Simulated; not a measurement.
**N_Cl in KCl (Fm-3m), charge −2**

Aim: the structure, spin and electronic states of N_Cl in KCl (Fm-3m) with charge −2. The model is a cell of 64 host atoms with 1 Cl taken out and 1 N put in.

Main program and level: unnamed code; plane-wave PAW DFT, PBE; relaxation and single points of a defect supercell at fixed charge in a uniform background.

### 1. The structure

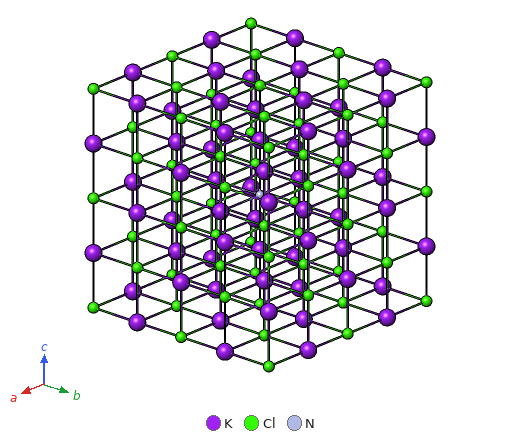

Start, viewed from a free direction; potassium purple, chlorine green, nitrogen light blue. Some periodic images of atoms are drawn too.

The cell holds 64 atoms: 32 K, 31 Cl and 1 N. Cell: a = 12.757 Å, b = 12.757 Å, c = 12.757 Å, α = 90.0°, β = 90.0°, γ = 90.0°. It derives from KCl (space group Fm-3m). Nearest the centre at fractional (0.250, 0.500, 0.500): N31 at 0.00 Å, K28 at 3.19 Å, K27 at 3.19 Å, K12 at 3.19 Å, K19 at 3.19 Å, K25 at 3.19 Å, K57 at 3.19 Å, Cl32 at 4.51 Å. The cell carries charge −2.

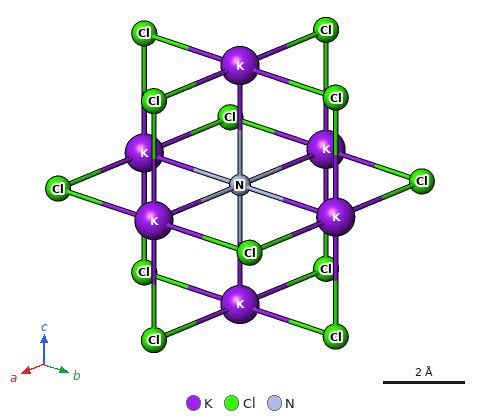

The atoms within 5 Å of the centre.

Structure file:

```xyz
64
Lattice="12.7571 0.0000 0.0000 0.0000 12.7571 0.0000 0.0000 0.0000 12.7571" Properties=species:S:1:pos:R:3 pbc="T T T"
K     0.0000    0.0000    0.0000
K     0.0000    3.1893    3.1893
K     3.1893    0.0000    3.1893
K     3.1893    3.1893    0.0000
Cl    0.0000    0.0000    3.1893
Cl    0.0000    3.1893    0.0000
Cl    3.1893    0.0000    0.0000
Cl    3.1893    3.1893    3.1893
K     0.0000    0.0000    6.3786
K     0.0000    3.1893    9.5679
K     3.1893    0.0000    9.5679
K     3.1893    3.1893    6.3786
Cl    0.0000    0.0000    9.5679
Cl    0.0000    3.1893    6.3786
Cl    3.1893    0.0000    6.3786
Cl    3.1893    3.1893    9.5679
K     0.0000    6.3786    0.0000
K     0.0000    9.5679    3.1893
K     3.1893    6.3786    3.1893
K     3.1893    9.5679    0.0000
Cl    0.0000    6.3786    3.1893
Cl    0.0000    9.5679    0.0000
Cl    3.1893    6.3786    0.0000
Cl    3.1893    9.5679    3.1893
K     0.0000    6.3786    6.3786
K     0.0000    9.5679    9.5679
K     3.1893    6.3786    9.5679
K     3.1893    9.5679    6.3786
Cl    0.0000    6.3786    9.5679
Cl    0.0000    9.5679    6.3786
N     3.1893    6.3786    6.3786
Cl    3.1893    9.5679    9.5679
K     6.3786    0.0000    0.0000
K     6.3786    3.1893    3.1893
K     9.5679    0.0000    3.1893
K     9.5679    3.1893    0.0000
Cl    6.3786    0.0000    3.1893
Cl    6.3786    3.1893    0.0000
Cl    9.5679    0.0000    0.0000
Cl    9.5679    3.1893    3.1893
K     6.3786    0.0000    6.3786
K     6.3786    3.1893    9.5679
K     9.5679    0.0000    9.5679
K     9.5679    3.1893    6.3786
Cl    6.3786    0.0000    9.5679
Cl    6.3786    3.1893    6.3786
Cl    9.5679    0.0000    6.3786
Cl    9.5679    3.1893    9.5679
K     6.3786    6.3786    0.0000
K     6.3786    9.5679    3.1893
K     9.5679    6.3786    3.1893
K     9.5679    9.5679    0.0000
Cl    6.3786    6.3786    3.1893
Cl    6.3786    9.5679    0.0000
Cl    9.5679    6.3786    0.0000
Cl    9.5679    9.5679    3.1893
K     6.3786    6.3786    6.3786
K     6.3786    9.5679    9.5679
K     9.5679    6.3786    9.5679
K     9.5679    9.5679    6.3786
Cl    6.3786    6.3786    9.5679
Cl    6.3786    9.5679    6.3786
Cl    9.5679    6.3786    6.3786
Cl    9.5679    9.5679    9.5679
```

The host's dielectric constants go in as inputs: 2.28 for the electrons alone, 5.57 with the ions, from a response run on this crystal (DFPT, PBE) at that run's own cell.

The cell's shortest repeat is 12.8 Å.

### 2. Geometry, PBE

Each atom starts 0.03 Å or so off its site in a random direction: a symmetric start keeps its symmetry, and would miss off-centre moves and Jahn–Teller distortions. Forces are taken at the zone centre alone. The cell holds 2 electrons more than the neutral one, with a uniform background that keeps it neutral on the whole.

Contents of qm2.relax_smeared/input.yaml:

```yaml
crystal:
  lattice:
    - [6.37857113, 0.0, 0.0]
    - [0.0, 6.37857113, 0.0]
    - [0.0, 0.0, 6.37857113]
  atoms:
    - { symbol: K, position: [0.0, 0.0, 0.0] }
    - { symbol: K, position: [0.0, 0.5, 0.5] }
    - { symbol: K, position: [0.5, 0.0, 0.5] }
    - { symbol: K, position: [0.5, 0.5, 0.0] }
    - { symbol: Cl, position: [0.0, 0.0, 0.5] }
    - { symbol: Cl, position: [0.0, 0.5, 0.0] }
    - { symbol: Cl, position: [0.5, 0.0, 0.0] }
    - { symbol: Cl, position: [0.5, 0.5, 0.5] }
  supercell: [2, 2, 2]
  defects: [{ substitution: { at: 30, symbol: "N" } }]
total_charge: -2
basis:
  ecutwfc: 420
  xc_grid: 2
hamiltonian:
  xc: pbe
  pseudopotentials: { kind: paw, paw: { folder: soft_1 } }
kpoints:
  mp_grid: { grid: [1, 1, 1] }
scf:
  occupations: { method: fermi_dirac, width: 0.01 }
  max_iter: 60
output:
  forces: true
  charged_corrections: { epsilon: 2.28, static_epsilon: 5.57 }
relax:
  f_tol: 0.008
  max_steps: 80
  random_displacement: { amplitude: 0.03, seed: 5 }
checkpoint:
  write: "../qm2.relax_smeared.run"
  compress: false
  write_wavefunctions: true
  write_every: 100000
```

Run with:

```sh
dft run input.yaml --threads 4 --pin off --max-ram 7536MiB --backend cpu --events-out ev --progress --plain --runs-dir out
```

Numbers of over 12 decimals in the logs are rounded to 6 here.

Log:

```text
[... repeated set-up lines and file paths are left out, and long positions are rounded to six places ...]
Engine: dft, aarch64-unknown-linux-gnu
Pseudopotentials: kind: paw
Pseudopotential: K, paw, valence charge 9, recommended cutoff 420 eV (normal), soft_1/K.paw
Pseudopotential: Cl, paw, valence charge 7, recommended cutoff 420 eV (normal), soft_1/Cl.paw
Pseudopotential: N, paw, valence charge 5, recommended cutoff 420 eV (normal), soft_1/N.paw
Functional definition: PBE
  parameter kappa = 0.804
  parameter beta = 0.066725
  exchange = pbe_x(kappa = kappa, mu = beta*pi^2/3)
  correlation = pbe_c(beta = beta)
Crystal: 64 atoms, lattice volume = 2076.157 Å³
Basis set: ecut = 420 eV, 40651 PW (Γ), exchange–correlation on 180×180×180 points (8 copies of the dense FFT grid, shifted against one another)
Bands: 320, of which v1, the nominal top of the filled ones, is band 256 counted from 1 (255 counted from 0)
Symmetry: 1 space group operations
k-points: 1
Non-local potential: K, projectors of the file, l = 0: 3, l = 1: 2, l = 2: 2
Non-local potential: Cl, projectors of the file, l = 0: 2, l = 1: 2, l = 2: 1
Non-local potential: N, projectors of the file, l = 0: 2, l = 1: 2, l = 2: 1
PAW form: soft (Blöchl's): semilocal exchange-correlation on the pseudo side does not see the compensation charge
PAW one-centre angular grid: K, 110 points (default); XC on 64 Gauss nodes
PAW one-centre angular grid: Cl, 110 points (default); XC on 64 Gauss nodes
PAW one-centre angular grid: N, 110 points (default); XC on 64 Gauss nodes
Initial density: superposition of atomic densities (chi_scale 0.1, normalization cell, long waves kept (reshape's long-wave potential 0.11 eV rms))
Initial wavefunctions: pseudopotential atomic-orbital guess
Functional: x = pbe(κ = 0.804, μ = 0.219515), c = pbe(β = 0.066725)
SCF iter   1: F=—  HF=-83195.746191 eV  |F-HF|=—  |Δ(HF+E_count)|=         —  Δρ=4.57e-2  dr2=8.53e1  ethr=3.10e-3  ⟨swp⟩=7.0  Hψ=1329  notcnv=0  defer=7
preconditioner: auto → Resta (q_TF=auto, 2.161 Å⁻¹)  ε∞=2.5  [insulator: Δε(μ)=3.138 eV  Ē_g=14.001 eV  σ=0.010 eV  W_gap=1.00  n_scr=364 (ndim 8)  ℏωp=17.2 eV  f_vac=0.000  D(μ)=0.00/eV (n_scr^D=0)  ε∞_Penn≈2.5]
SCF iter   2: F=—  HF=-83170.040160 eV  |F-HF|=—  |Δ(HF+E_count)|=    2.57e1  Δρ=1.51e-2  dr2=1.55e1  ethr=3.10e-3  ⟨swp⟩=3.0  Hψ=641  notcnv=0  defer=55
SCF iter   3: F=—  HF=-83167.208169 eV  |F-HF|=—  |Δ(HF+E_count)|=    2.83e0  Δρ=1.74e-2  dr2=2.08e1  ethr=3.02e-3  ⟨swp⟩=4.0  Hψ=639  notcnv=0  defer=55
SCF iter   4: F=—  HF=-83166.162487 eV  |F-HF|=—  |Δ(HF+E_count)|=    1.05e0  Δρ=1.29e-2  dr2=9.16e0  ethr=3.02e-3  ⟨swp⟩=3.0  Hψ=370  notcnv=0  defer=54
SCF iter   5: F=—  HF=-83166.432497 eV  |F-HF|=—  |Δ(HF+E_count)|=   2.70e-1  Δρ=1.50e-2  dr2=5.11e0  ethr=1.79e-3  ⟨swp⟩=2.0  Hψ=475  notcnv=0  defer=54
SCF iter   6: F=—  HF=-83166.252012 eV  |F-HF|=—  |Δ(HF+E_count)|=   1.80e-1  Δρ=1.17e-2  dr2=6.76e0  ethr=9.98e-4  ⟨swp⟩=1.0  Hψ=368  notcnv=0  defer=54
SCF iter   7: F=—  HF=-83165.903626 eV  |F-HF|=—  |Δ(HF+E_count)|=   3.48e-1  Δρ=1.77e-2  dr2=7.21e0  ethr=9.98e-4  ⟨swp⟩=2.0  Hψ=364  notcnv=0  defer=54
SCF iter   8: F=—  HF=-83165.767880 eV  |F-HF|=—  |Δ(HF+E_count)|=   1.36e-1  Δρ=1.31e-2  dr2=3.08e0  ethr=9.98e-4  ⟨swp⟩=1.0  Hψ=368  notcnv=0  defer=54
SCF iter   9: F=—  HF=-83165.667472 eV  |F-HF|=—  |Δ(HF+E_count)|=   1.00e-1  Δρ=5.28e-3  dr2=3.93e-1  ethr=6.02e-4  ⟨swp⟩=2.0  Hψ=363  notcnv=0  defer=54
SCF iter  10: F=—  HF=-83165.735496 eV  |F-HF|=—  |Δ(HF+E_count)|=   6.80e-2  Δρ=7.20e-3  dr2=4.42e0  ethr=7.69e-5  ⟨swp⟩=2.0  Hψ=278  notcnv=0  defer=54  recentre
SCF iter  11: F=—  HF=-83165.737459 eV  |F-HF|=—  |Δ(HF+E_count)|=   1.96e-3  Δρ=1.26e-2  dr2=6.06e0  ethr=7.69e-5  ⟨swp⟩=2.0  Hψ=474  notcnv=0  defer=54
SCF iter  12: F=—  HF=-83165.673257 eV  |F-HF|=—  |Δ(HF+E_count)|=   6.42e-2  Δρ=5.51e-3  dr2=2.48e0  ethr=7.69e-5  ⟨swp⟩=2.0  Hψ=363  notcnv=0  defer=54
SCF iter  13: F=—  HF=-83165.665785 eV  |F-HF|=—  |Δ(HF+E_count)|=   7.47e-3  Δρ=4.70e-3  dr2=1.79e0  ethr=7.69e-5  ⟨swp⟩=1.0  Hψ=266  notcnv=0  defer=54
SCF iter  14: F=—  HF=-83165.657992 eV  |F-HF|=—  |Δ(HF+E_count)|=   7.79e-3  Δρ=4.24e-3  dr2=4.62e-1  ethr=7.69e-5  ⟨swp⟩=1.0  Hψ=266  notcnv=0  defer=54
SCF iter  15: F=—  HF=-83165.654953 eV  |F-HF|=—  |Δ(HF+E_count)|=   3.04e-3  Δρ=1.98e-3  dr2=7.57e-2  ethr=7.69e-5  ⟨swp⟩=1.0  Hψ=266  notcnv=0  defer=54
SCF iter  16: F=—  HF=-83165.654847 eV  |F-HF|=—  |Δ(HF+E_count)|=   1.06e-4  Δρ=1.89e-3  dr2=2.10e-1  ethr=1.48e-5  ⟨swp⟩=1.0  Hψ=266  notcnv=0  defer=54  recentre
SCF iter  17: F=—  HF=-83165.654070 eV  |F-HF|=—  |Δ(HF+E_count)|=   7.77e-4  Δρ=1.49e-3  dr2=1.44e-1  ethr=1.48e-5  ⟨swp⟩=1.0  Hψ=266  notcnv=0  defer=54
SCF iter  18: F=—  HF=-83165.653869 eV  |F-HF|=—  |Δ(HF+E_count)|=   2.01e-4  Δρ=1.11e-3  dr2=8.62e-2  ethr=1.48e-5  ⟨swp⟩=1.0  Hψ=368  notcnv=0  defer=54
SCF iter  19: F=—  HF=-83165.653555 eV  |F-HF|=—  |Δ(HF+E_count)|=   3.14e-4  Δρ=4.33e-4  dr2=1.99e-3  ethr=1.48e-5  ⟨swp⟩=1.0  Hψ=266  notcnv=0  defer=54
SCF iter  20: F=—  HF=-83165.653537 eV  |F-HF|=—  |Δ(HF+E_count)|=   1.77e-5  Δρ=2.87e-4  dr2=6.36e-3  ethr=3.88e-7  ⟨swp⟩=1.0  Hψ=266  notcnv=0  defer=54
SCF iter  21: F=—  HF=-83165.653527 eV  |F-HF|=—  |Δ(HF+E_count)|=   1.03e-5  Δρ=2.78e-4  dr2=3.72e-3  ethr=3.88e-7  ⟨swp⟩=1.0  Hψ=266  notcnv=0  defer=54
SCF iter  22: F=—  HF=-83165.653511 eV  |F-HF|=—  |Δ(HF+E_count)|=   1.66e-5  Δρ=1.43e-4  dr2=1.19e-3  ethr=3.88e-7  ⟨swp⟩=1.0  Hψ=266  notcnv=0  defer=54
SCF iter  23: F=—  HF=-83165.654078 eV  |F-HF|=—  |Δ(HF+E_count)|=   5.68e-4  Δρ=5.80e-5  dr2=1.89e-4  ethr=2.33e-7  ⟨swp⟩=2.0  Hψ=267  notcnv=0  defer=54
SCF iter  24: F=—  HF=-83165.654078 eV  |F-HF|=—  |Δ(HF+E_count)|=   7.79e-8  Δρ=1.94e-5  dr2=2.75e-5  ethr=3.69e-8  ⟨swp⟩=1.0  Hψ=266  notcnv=0  defer=54
SCF iter  25: F=—  HF=-83165.654079 eV  |F-HF|=—  |Δ(HF+E_count)|=   1.10e-6  Δρ=4.75e-5  dr2=2.22e-5  ethr=5.37e-9  ⟨swp⟩=1.0  Hψ=266  notcnv=0  defer=54
SCF iter  26: F=—  HF=-83165.654079 eV  |F-HF|=—  |Δ(HF+E_count)|=   6.15e-7  Δρ=1.16e-5  dr2=1.94e-6  ethr=4.33e-9  ⟨swp⟩=1.0  Hψ=266  notcnv=0  defer=54
SCF iter  27: F=-83165.654079 eV  HF=-83165.654079 eV  |F-HF|=1.19e-7  |Δ(HF+E_count)|=   4.92e-8  Δρ=4.55e-6  dr2=2.67e-7  ethr=3.13e-10  ⟨swp⟩=3.0  Hψ=579  notcnv=0
SCF 1 converged in 27 iterations: F = -83165.654079 eV  dr2 = 2.67e-7
  greatest PAW one-centre occupation: 0.988 electrons in one spin orbital (limit 2), on the K atom at site 32 (counted from 0), in its partial waves of l = 0
relax step   1: F+E_penalty+E_count = -83165.65407851 eV  Δ(F+E_penalty+E_count) = +0.000e0 eV  max|allowed force component| = 7.436e-1 eV/Å  Δτ_max = 0.0000 Å  (27 SCF iters, dr2 threshold 1.60e-6 eV, accepted)
[... the SCF cycles and remarks between the steps are left out from here to the last step ...]
relax step   2: F+E_penalty+E_count = -83166.56232419 eV  Δ(F+E_penalty+E_count) = -9.082e-1 eV  max|allowed force component| = 5.370e-1 eV/Å  Δτ_max = 0.1959 Å  (24 SCF iters, dr2 threshold 3.46e-5 eV, accepted)
relax step   3: F+E_penalty+E_count = -83167.12734182 eV  Δ(F+E_penalty+E_count) = -5.650e-1 eV  max|allowed force component| = 2.552e-1 eV/Å  Δτ_max = 0.1963 Å  (17 SCF iters, dr2 threshold 1.80e-5 eV, accepted)
relax step   4: F+E_penalty+E_count = -83167.18883215 eV  Δ(F+E_penalty+E_count) = -6.149e-2 eV  max|allowed force component| = 2.012e-1 eV/Å  Δτ_max = 0.1642 Å  (11 SCF iters, dr2 threshold 1.47e-5 eV, accepted)
relax step   5: F+E_penalty+E_count = -83167.21669878 eV  Δ(F+E_penalty+E_count) = -2.787e-2 eV  max|allowed force component| = 1.526e-2 eV/Å  Δτ_max = 0.0557 Å  (15 SCF iters, dr2 threshold 9.14e-6 eV, accepted)
relax step   6: F+E_penalty+E_count = -83167.21670558 eV  Δ(F+E_penalty+E_count) = -6.802e-6 eV  max|allowed force component| = 1.377e-2 eV/Å  Δτ_max = 0.0000 Å  (4 SCF iters, accepted)
SCF iter   1: F=—  HF=-83167.216923 eV  |F-HF|=—  |Δ(HF+E_count)|=         —  Δρ=5.11e-4  dr2=1.84e-2  ethr=7.36e-4  ⟨swp⟩=3.0  Hψ=520  notcnv=0  defer=34
SCF iter   2: F=—  HF=-83167.216518 eV  |F-HF|=—  |Δ(HF+E_count)|=   4.05e-4  Δρ=1.85e-4  dr2=1.57e-3  ethr=3.58e-6  ⟨swp⟩=2.0  Hψ=477  notcnv=0  defer=54
SCF iter   3: F=—  HF=-83167.216487 eV  |F-HF|=—  |Δ(HF+E_count)|=   3.06e-5  Δρ=1.14e-4  dr2=4.82e-4  ethr=3.06e-7  ⟨swp⟩=2.0  Hψ=444  notcnv=0  defer=54
SCF iter   4: F=—  HF=-83167.216439 eV  |F-HF|=—  |Δ(HF+E_count)|=   4.75e-5  Δρ=4.24e-5  dr2=8.63e-5  ethr=9.41e-8  ⟨swp⟩=2.0  Hψ=444  notcnv=0  defer=54
SCF iter   5: F=—  HF=-83167.216396 eV  |F-HF|=—  |Δ(HF+E_count)|=   4.37e-5  Δρ=1.05e-5  dr2=3.08e-6  ethr=1.69e-8  ⟨swp⟩=2.0  Hψ=523  notcnv=0  defer=54
SCF iter   6: F=—  HF=-83167.216967 eV  |F-HF|=—  |Δ(HF+E_count)|=   5.72e-4  Δρ=4.20e-6  dr2=8.00e-7  ethr=6.02e-10  ⟨swp⟩=3.0  Hψ=475  notcnv=0  defer=54
SCF iter   7: F=—  HF=-83167.216968 eV  |F-HF|=—  |Δ(HF+E_count)|=   4.24e-7  Δρ=1.14e-6  dr2=7.99e-8  ethr=1.56e-10  ⟨swp⟩=2.0  Hψ=381  notcnv=0  defer=54
SCF iter   8: F=-83167.216968 eV  HF=-83167.216968 eV  |F-HF|=7.76e-9  |Δ(HF+E_count)|=   7.76e-9  Δρ=4.27e-7  dr2=1.15e-8  ethr=1.25e-11  ⟨swp⟩=4.0  Hψ=899  notcnv=0
SCF 7 converged in 8 iterations: F = -83167.216968 eV  dr2 = 1.15e-8
relax step   7: F+E_penalty+E_count = -83167.21696782 eV  Δ(F+E_penalty+E_count) = -2.622e-4 eV  max|allowed force component| = 9.498e-4 eV/Å  Δτ_max = 0.0062 Å  (8 SCF iters, accepted)
NSCF: frozen V_eff on 1 k-points
the band table was solved once a step of the walk had ended and its energy, with any forces and stress, was formed, with the checks that follow a solve (1468 applications of the Hamiltonian). They found nothing against the state; [...]
SCF converged after 8 iterations
Free energy (F): -83167.216968 eV
Harris-Foulkes:  -83167.216968 eV  (|F-HF|=7.76e-9)
Internal energy: -83167.212863 eV  (E = F + TS)
E sigma→0 (E₀):  -83167.214915 eV
Entropy (-TS):   -0.004105 eV (-0.064 meV/atom)
Fermi energy:    5.457395 eV
--- Per-component energies (eV) ---
  E_band       = -4357.307171
  E_kinetic    = 13052.072994
  E_local      = -27345.743288  (includes V_loc(G=0)·N_el)
  E_nonlocal   = 1410.619499
  E_hartree    = 9303.559902
  E_xc         = -7765.166250
  E_vxc        = -9030.310101  (∫ρ·V_xc dr)
  E_paw        = -45589.714196  (= ΣΔE_a)
  E_vpaw       = -1051.067678  (= ΣTr[D̂ρ^β])
  E_aug_tail   = 0.004004  (compensation charges beyond the density's cutoff)
  E_ewald      = -26232.845527
  E_smearing   = -0.004105  (= −TS)
  E_closure    = -0.000000  (closes the sum)
  E_deformation_potential = -18.940482  (in the stress; not in F)
  Σ components = -83167.216968   (vs F -83167.216968, Δ=0.00e0)
--- Forces (eV/Å), atoms counted from 1 ---
  atom   1  K     -0.00000132     0.00005631    -0.00025228
  atom   2  K     -0.00005420    -0.00034710     0.00004667
  [... 9 atoms left out ...]
  atom  12  K      0.00010992    -0.00005581     0.00001853
  [... 1 atom left out ...]
  atom  14  Cl     0.00031233     0.00074274    -0.00011372
  [... 4 atoms left out ...]
  atom  19  K      0.00004333    -0.00003235    -0.00016004
  [... 4 atoms left out ...]
  atom  24  Cl    -0.00013790    -0.00060709     0.00011416
  atom  25  K      0.00018014    -0.00000539    -0.00002380
  [... 1 atom left out ...]
  atom  27  K      0.00014850    -0.00001383    -0.00058393
  atom  28  K      0.00012354     0.00005034    -0.00011621
  [... 1 atom left out ...]
  atom  30  Cl     0.00035596    -0.00079792    -0.00030112
  atom  31  N     -0.00008993     0.00013621     0.00005523
  [... 25 atoms left out ...]
  atom  57  K     -0.00021146    -0.00005380    -0.00003109
  [... 7 atoms left out ...]
  max |Σ_I F_I| component: 2.27e-5 eV/Å
--- Charged-cell corrections in eV (Makov–Payne, q = -2.000 e, ε = 5.570) ---
  F (periodic)     = -83167.216968  (uncorrected; the corrections below are reported, never added to it)
  E_corr1          = +1.149948  (monopole, q²α_M/2εL)
  F Makov-Payne    = -83166.067020  (F + E_corr1; no measured alignment; for a localised charge, not one spread in a band: unchecked)
  no potential alignment in this run, which stands beside a crystal: run the host's input off dft write-host-input, and read the two finished runs by dft place-levels (neither reads a slab, a wire or a sheet, whose cell leaves a vacuum)
--- Band table (eV) ---
  k-point 0: bands = ["-27.0248", "-27.0224", "-27.0219", "-27.0219", [... 312 left out ...] "8.9385", "8.9385", "8.9386", "8.9843"]
--- Relaxed structure (7 steps of the walk, 7 accepted, 0 SCFs on fresh bases) ---
  F+E_penalty+E_count = -83167.21696782 eV   max|allowed force component| = 9.498e-4 eV/Å
  atoms:
    - { symbol: K, position: [0.001928, 1.933379619066305e-5, -0.000232] }
    - { symbol: K, position: [0.003119, 0.253053, 0.252782] }
    [... 9 atoms left out ...]
    - { symbol: K, position: [0.250070, 0.287439, 0.499772] }
    [... 1 atom left out ...]
    - { symbol: Cl, position: [-0.006441, 0.243473, 0.499755] }
    [... 4 atoms left out ...]
    - { symbol: K, position: [0.250085, 0.500017, 0.287232] }
    [... 4 atoms left out ...]
    - { symbol: Cl, position: [0.250095, 0.756543, 0.243259] }
    - { symbol: K, position: [0.037491, 0.500019, 0.499796] }
    [... 1 atom left out ...]
    - { symbol: K, position: [0.250065, 0.500017, 0.712386] }
    - { symbol: K, position: [0.250071, 0.712595, 0.499802] }
    [... 1 atom left out ...]
    - { symbol: Cl, position: [-0.006440, 0.756569, 0.499793] }
    - { symbol: N, position: [0.250076, 0.500013, 0.499799] }
    [... 25 atoms left out ...]
    - { symbol: K, position: [0.462647, 0.500020, 0.499785] }
    [... 7 atoms left out ...]
```

The job ended after 2.3 min (4 threads of Arm Neoverse V2, shared host; peak memory 2.2 GiB).

Step by step:

| step | energy less that of the first step (eV) | largest force component (eV/Å) |
| --- | --- | --- |
| 1 | 0.0000 | 0.7436 |
| 2 | -0.9082 | 0.5370 |
| 3 | -1.4733 | 0.2552 |
| 4 | -1.5348 | 0.2012 |
| 5 | -1.5626 | 0.0153 |
| 6 | -1.5626 | 0.0138 |
| 7 | -1.5629 | 0.0009 |

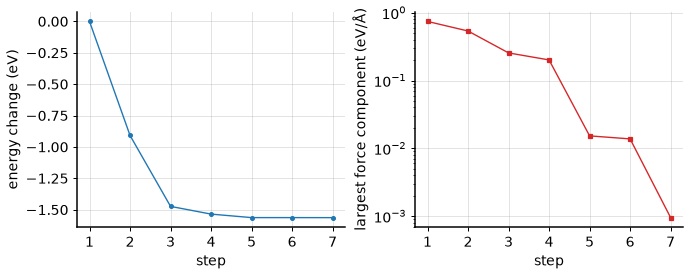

Energy and largest force along the relaxation.

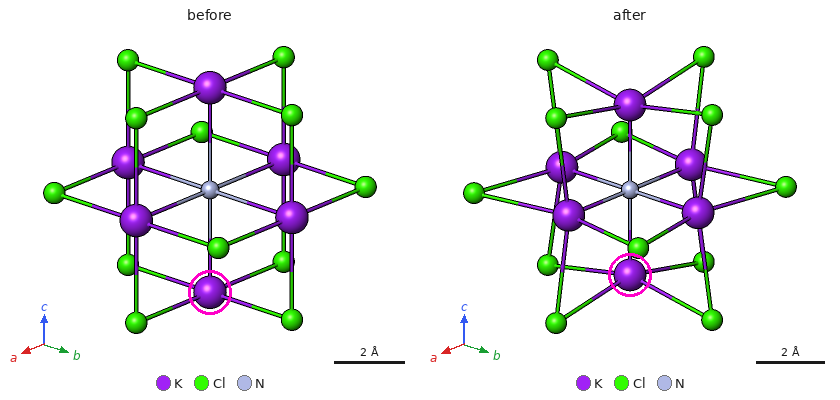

Before and after: the atoms that start within 5 Å of the centre. K19, which moves most, is ringed if it is among them.

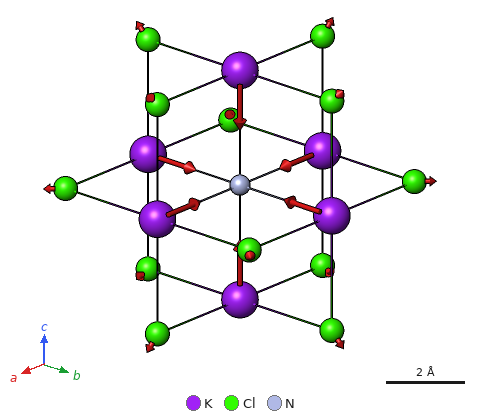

Displacements in the relaxation from the typed sites near the centre, exaggerated, the mean shift taken out; the longest in the cell stands for 0.48 Å.

The atoms that moved most (Å, from the sites as typed, ahead of the random displacement, the mean shift of all atoms taken out):

| atom | dx | dy | dz | length |
| --- | --- | --- | --- | --- |
| K19 | 0.000 | 0.000 | 0.478 | 0.478 |
| K57 | -0.478 | 0.000 | 0.000 | 0.478 |
| K28 | 0.000 | -0.477 | 0.001 | 0.477 |
| K12 | 0.000 | 0.477 | 0.000 | 0.477 |
| K25 | 0.477 | 0.000 | 0.000 | 0.477 |
| K27 | 0.000 | 0.000 | -0.477 | 0.477 |
| Cl32 | 0.000 | 0.083 | 0.083 | 0.118 |
| Cl29 | -0.083 | 0.000 | 0.084 | 0.118 |

The largest force component ends at 0.0009 eV/Å, within the tolerance of 0.008 eV/Å. The energy fell by 1.56 eV, counted from the randomly displaced start.

Neighbours of N31 at the end:

```
atom  distance (Å)
 K19         2.712
 K57         2.712
 K12         2.712
 K28         2.712
 K25         2.712
 K27         2.712
Cl16         4.628
Cl61         4.628
Cl29         4.628
Cl21         4.628
Cl46         4.628
Cl14         4.628
Cl32         4.628
Cl62         4.628
Cl24         4.628
Cl30         4.628
```

(Part 1 of 2 ends here.)

[Logs are printed without paths, hosts, clocks, repeated set-up lines and the standing remarks that a program may print on its own settings, such as how far it seeks lower states.]

[Hosts, paths, dates, database ids (printed as entryN), source tags and the programs' standing remarks are cut or masked in the printed files.]

[A defect's name tells the site on which it was built; relaxed atoms can leave that site.]

[For some hosts the program warned that the k-mesh of the response run may be too coarse for force constants and the static dielectric constant; such warnings are not shown here.]
